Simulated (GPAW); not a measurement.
# The Al K edge of LiAl₃ beside the emission into the same level

LiAl₃ (space group Pm3̄m, No. 221); a = 3.996 Å. The absorbing Al atom has four Li at 2.83 Å and eight Al at 2.83 Å as nearest neighbours. GPAW gave the spectrum, with LDA and dipole transitions into the empty bands. The core level stays filled, so the final states are those of the ground state. Each line is drawn as a Gaussian of 0.9 eV full width that widens to 3.5 eV at 25 eV.

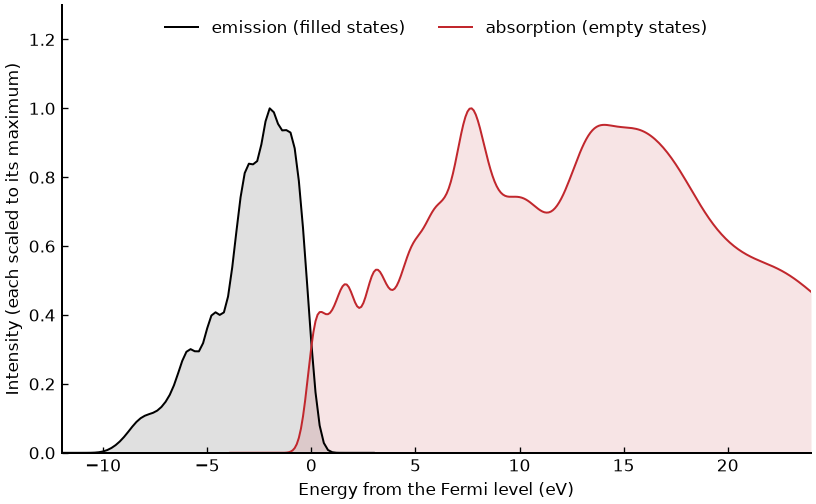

The emission is strongest 1.9 eV below the Fermi level, the absorption 7.7 eV above it. There is no gap on the mesh used, so the filled and empty parts meet. Both parts show the p character at the Al atom: emission that of the filled bands, absorption that of the empty ones. Such bands belong to the neighbours as well. The missing core hole would change the absorption, in the first few eV most of all. The structure is taken as given: this run doesn't tell whether it is the form that the compound takes at room conditions.

Values given without a source come from calculations.

What the underlying runs cost (GPAW, LDA, LiAl3, 4 atoms, cutoff 500 eV), all on 4 MPI ranks of Arm Neoverse V2, shared host:

| run | k-mesh | spectrum's k-mesh | empty bands | wall time |
| --- | --- | --- | --- | --- |
| SCF | 6×6×6 | – | – | 4 s |
| core-level spectrum | 9×9×9 | 8×8×8 | 41 | 23 s |
